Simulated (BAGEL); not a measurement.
# C2H5F (SMILES CCF) at HF/3-21G (density fitting with qzvpp-jkfit)

What is the vertical electron affinity of C2H5F at HF/3-21G (density fitting with qzvpp-jkfit)? 

The calculation is run with BAGEL 1.2.2.

12 further runs of the same task are left out: 12 set aside as unsound or not needed.

**What was measured.**

From NIST CCCBDB, for the gas: dipole moment 1.96 D.

The runs below are set against these values where they give the same quantity.

### 1 The molecule

C2H5F: 8 atoms, total charge 0, spin state singlet. SMILES: `CCF`. The coordinates come from a PBE0-D4/def2-TZVP relaxation.

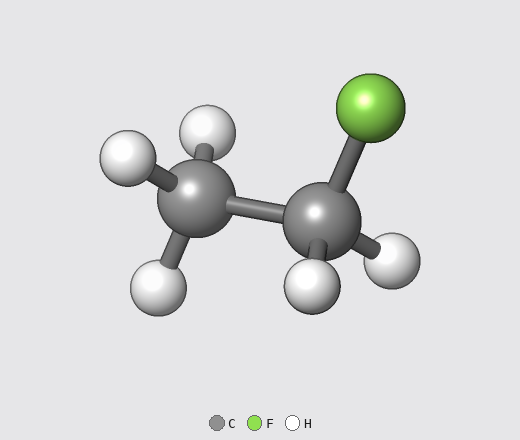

Viewed from a chosen angle; carbon grey, fluorine green, hydrogen white.

### 2 The energy at HF/3-21G (density fitting with qzvpp-jkfit)

input.json

```json
{ "bagel": [

{
  "title": "molecule",
  "basis": "3-21g",
  "df_basis": "qzvpp-jkfit",
  "angstrom": "true",
  "geometry": [
    { "atom": "C", "xyz": [      -0.431700,       0.566900,      -0.264600 ] },
    { "atom": "C", "xyz": [       0.378400,      -0.599100,       0.230500 ] },
    { "atom": "F", "xyz": [       1.663300,      -0.186400,       0.546500 ] },
    { "atom": "H", "xyz": [      -1.443900,       0.237400,      -0.512600 ] },
    { "atom": "H", "xyz": [       0.018600,       0.998500,      -1.160400 ] },
    { "atom": "H", "xyz": [      -0.500300,       1.343000,       0.499800 ] },
    { "atom": "H", "xyz": [       0.464000,      -1.381500,      -0.529800 ] },
    { "atom": "H", "xyz": [      -0.056300,      -1.036000,       1.134800 ] }
  ]
},

{
  "title": "hf"
},

{
  "title": "print",
  "file": "orbitals.molden",
  "orbitals": "true"
}

]}
```

Started as:

```sh
$ BAGEL_NUM_THREADS=1 BAGEL input.json > input.out
```

The log of the run:

```text
* using 1 threads per process

  ===============================================================
  ===============================================================

  *** Geometry ***

  { "atom" : "C", "xyz" : [     -0.815795,      1.071286,     -0.500022 ] },
  { "atom" : "C", "xyz" : [      0.715072,     -1.132135,      0.435582 ] },
  { "atom" : "F", "xyz" : [      3.143181,     -0.352245,      1.032735 ] },
  { "atom" : "H", "xyz" : [     -2.728576,      0.448621,     -0.968674 ] },
  { "atom" : "H", "xyz" : [      0.035149,      1.886892,     -2.192838 ] },
  { "atom" : "H", "xyz" : [     -0.945430,      2.537902,      0.944485 ] },
  { "atom" : "H", "xyz" : [      0.876833,     -2.610657,     -1.001177 ] },
  { "atom" : "H", "xyz" : [     -0.106392,     -1.957756,      2.144461 ] },

  Number of auxiliary basis functions:      317

  Since a DF basis is specified, we compute 2- and 3-index integrals:
    o Being stored without compression. Storage requirement is 0.003 GB

  Number of basis functions:       37
  Number of electrons      :       26

    * METHOD: MOLECULE                             0.09

  *** RHF ***

  === Nuclear Repulsion ===
    79.4159691191

      * DIIS with orbital gradients will be used.

  === RHF iteration (3-21g) ===
      0       -177.02784459          0.02697156           0.01
      1       -177.09260032          0.01262315           0.01
      2       -177.10702777          0.00218363           0.01
      3       -177.10768345          0.00045150           0.01
      4       -177.10771518          0.00013204           0.01
      5       -177.10771932          0.00002162           0.01
      6       -177.10771943          0.00000527           0.01
      7       -177.10771944          0.00000153           0.01
      8       -177.10771944          0.00000019           0.01
      9       -177.10771944          0.00000006           0.01
     10       -177.10771944          0.00000003           0.01
     11       -177.10771944          0.00000001           0.01
    * SCF iteration converged.

    * Permanent dipole moment:
           (    0.819386,     0.188708,     0.216962) a.u.

    * METHOD: HF                                   0.18

    * METHOD: PRINT                                0.00

  ===============================================================
```

Run time: 0.53 s. Hardware: 1 thread of Intel Xeon Platinum 8259CL at 2.50GHz (Skylake/Cascade Lake), shared host.

### 3 The doublet anion, same level

hf.json

```json
{ "bagel": [

{
  "title": "molecule",
  "basis": "3-21g",
  "df_basis": "qzvpp-jkfit",
  "angstrom": "true",
  "geometry": [
    { "atom": "C", "xyz": [      -0.431700,       0.566900,      -0.264600 ] },
    { "atom": "C", "xyz": [       0.378400,      -0.599100,       0.230500 ] },
    { "atom": "F", "xyz": [       1.663300,      -0.186400,       0.546500 ] },
    { "atom": "H", "xyz": [      -1.443900,       0.237400,      -0.512600 ] },
    { "atom": "H", "xyz": [       0.018600,       0.998500,      -1.160400 ] },
    { "atom": "H", "xyz": [      -0.500300,       1.343000,       0.499800 ] },
    { "atom": "H", "xyz": [       0.464000,      -1.381500,      -0.529800 ] },
    { "atom": "H", "xyz": [      -0.056300,      -1.036000,       1.134800 ] }
  ]
},

{ "title": "uhf", "charge": -1, "nopen": 1 },

{ "title": "print", "file": "orbitals.molden", "orbitals": "true" }

]}
```

Started as:

```sh
$ BAGEL_NUM_THREADS=1 BAGEL hf.json > hf.out
```

The log of the run:

```text
* using 1 threads per process

  ===============================================================
  ===============================================================

  *** Geometry ***

  { "atom" : "C", "xyz" : [     -0.815795,      1.071286,     -0.500022 ] },
  { "atom" : "C", "xyz" : [      0.715072,     -1.132135,      0.435582 ] },
  { "atom" : "F", "xyz" : [      3.143181,     -0.352245,      1.032735 ] },
  { "atom" : "H", "xyz" : [     -2.728576,      0.448621,     -0.968674 ] },
  { "atom" : "H", "xyz" : [      0.035149,      1.886892,     -2.192838 ] },
  { "atom" : "H", "xyz" : [     -0.945430,      2.537902,      0.944485 ] },
  { "atom" : "H", "xyz" : [      0.876833,     -2.610657,     -1.001177 ] },
  { "atom" : "H", "xyz" : [     -0.106392,     -1.957756,      2.144461 ] },

  Number of auxiliary basis functions:      317

  Since a DF basis is specified, we compute 2- and 3-index integrals:
    o Being stored without compression. Storage requirement is 0.003 GB

  Number of basis functions:       37
  Number of electrons      :       26

    * METHOD: MOLECULE                             0.10

  *** Open-shell HF ***

  === Nuclear Repulsion ===
    79.4159691191

      * DIIS with orbital gradients will be used.

  === UHF iteration (3-21g) ===
      0       -176.67314850          0.06527063           0.02
      1       -176.78492038          0.03116227           0.02
      2       -176.80946262          0.01563915           0.02
      3       -176.81889879          0.00202796           0.02
      4       -176.82210282          0.00166543           0.02
      5       -176.82476079          0.00163138           0.02
      6       -176.82919384          0.00160419           0.02
      7       -176.83461900          0.00147309           0.02
      8       -176.84611290          0.00088057           0.02
      9       -176.84562375          0.00060973           0.02
     10       -176.84728891          0.00066792           0.02
     11       -176.84743402          0.00120710           0.02
     12       -176.84759435          0.00029966           0.03
     13       -176.84763911          0.00011993           0.04
     14       -176.84765122          0.00008317           0.02
     15       -176.84766141          0.00007158           0.02
     16       -176.84767318          0.00004675           0.02
     17       -176.84767752          0.00001943           0.02
     18       -176.84767900          0.00001035           0.02
     19       -176.84767941          0.00000471           0.02
     20       -176.84767944          0.00000237           0.02
     21       -176.84767945          0.00000087           0.02
     22       -176.84767946          0.00000046           0.02
     23       -176.84767946          0.00000025           0.02
     24       -176.84767946          0.00000011           0.03
     25       -176.84767946          0.00000005           0.03
     26       -176.84767946          0.00000004           0.03
     27       -176.84767946          0.00000003           0.03
     28       -176.84767946          0.00000002           0.03
     29       -176.84767946          0.00000001           0.03
     30       -176.84767946          0.00000001           0.03
    * SCF iteration converged.

    * S^2 (UHF) is 0.7574

    * Permanent dipole moment:
           (   -0.334678,    -0.694842,     0.039774) a.u.

    * METHOD: UHF                                  0.77

    * METHOD: PRINT                                0.00

  ===============================================================
```

Wall time 1.1 s (1 thread of Intel Xeon Platinum 8259CL at 2.50GHz (Skylake/Cascade Lake), shared host).

### 4 What came out

Level: HF/3-21G (density fitting with qzvpp-jkfit).

| quantity | value |
| --- | --- |
| singlet C2H5F: total energy | -177.10772 Eh |
| singlet C2H5F: dipole moment | 2.21 D |
| singlet C2H5F: HOMO energy | -13.17 eV |
| singlet C2H5F: LUMO energy | 7.39 eV |
| singlet C2H5F: HOMO–LUMO gap | 20.56 eV |
| doublet anion: total energy | -176.84768 Eh |
| doublet anion: ⟨S²⟩ | 0.757 |
| vertical electron affinity (to the doublet anion) | -7.076 eV |

In words: The anion lies 7.08 eV (163 kcal/mol) above the neutral: the electron isn't bound at this level, and such a value depends on the basis. Without diffuse functions anions come out too high. Hartree–Fock misses the correlation that binds many anions. At HF/3-21G: The measured dipole moment is 1.96 D (NIST CCCBDB); the computed value is 0.25 D (13 %) too high.
